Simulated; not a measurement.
System: FeNi3, space group I4/mmm.

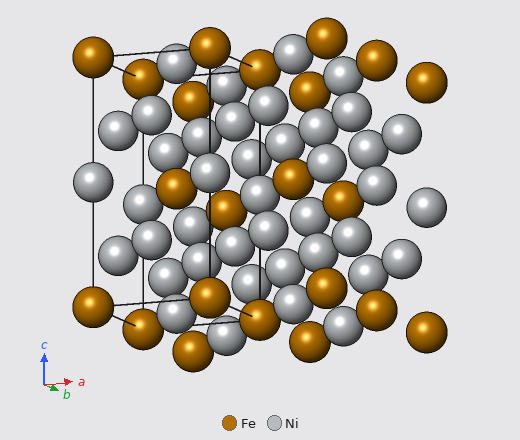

The structure (iron orange, nickel light grey). 2×2×1 conventional cells are drawn. Some periodic images of atoms are drawn too.

The structure is tetragonal, space group I4/mmm (No. 139). Conventional cell: a = 3.534 Å, b = 3.534 Å, c = 7.079 Å, α = 90.00°, β = 90.00°, γ = 90.00°. Nearest to Fe lie 12 Ni at 2.50 Å. Nearest to Ni lie 4 Fe at 2.50 Å and 8 Ni at 2.50 Å. Nearest to Ni lie 8 Ni at 2.50 Å and 4 Fe at 2.50 Å. Farther neighbours are not listed.

```
Fe Ni
1.0
    -1.76698    1.76698    3.53959
     1.76698   -1.76698    3.53959
     1.76698    1.76698   -3.53959
Fe Ni
1 3
Direct
  0.00000 0.00000 0.00000
  0.50000 0.50000 0.00000
  0.75000 0.25000 0.50000
  0.25000 0.75000 0.50000
```

Level of theory: PBEsol; plane-wave spin-polarised DFT, collinear, default PAW files, self-consistent single point. Settings: cutoff 420 eV, 14×14×14 k-mesh, Fermi-Dirac occupations, smearing width 0.05 eV, initial order ferri +---, supercell matrix ([1, 0, 0], [0, 1, 0], [0, 0, 1]), start orbitals atoms, starting moments 2.8 -1 -1 -1 μB. The run is spin-polarised. Functional: PBEsol. The cell is a computed entry of a database, at its computed volume; whether it is the phase that this substance takes at low temperature was not checked, so the results belong to this structure alone.

Q: Predict the site moment.

The site moments add up to 4.74 μB, near the cell's 4.60 μB; the space between the atoms is polarised against them. Symmetry leaves 3 kinds of site among the 4 atoms, and equivalent atoms carry values of equal size. Of the site moment by atom, the largest in size is 2.81 μB, on Fe1.

Site moment by atom:

```tsv
atom	site moment (μB)
Fe1	2.81
Ni2	0.62
Ni3	0.65
Ni4	0.65
```

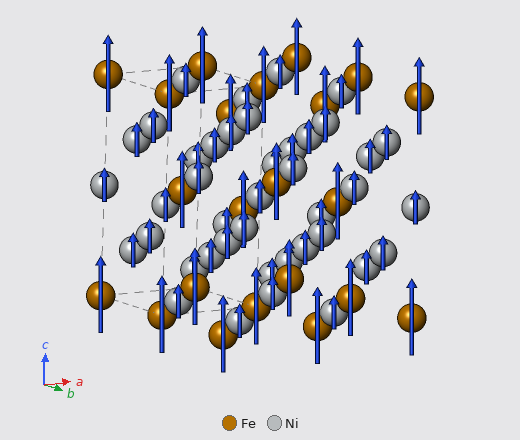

Site moment as arrows, the longest 2.81 μB. Up and down stand for the sign. Arrows give size and sign along the axis of quantisation, drawn up and down the page. Each arrow also spans its atom, so small moments look longer than they are. 2×2×1 conventional cells are drawn.

The run (SCF, PBEsol, spin-polarised, FeNi3, 4 atoms, k-mesh 14×14×14, cutoff 420 eV) took 52 s on 2 threads of Arm Neoverse V1, shared host.

[Logs and program files are shortened in this print: banners, set-up blocks, solver, clock and traceback lines can be left out without a mark of their own.]

[Logs are printed without paths, hosts, clocks, repeated set-up lines and the standing remarks that a program may print on its own settings, such as how far it seeks lower states.]

[Hosts, paths, dates, database ids (printed as entryN), source tags and the programs' standing remarks are cut or masked in the printed files.]

[Where a cell is said to come from a database of computed structures, the database is the Materials Project.]
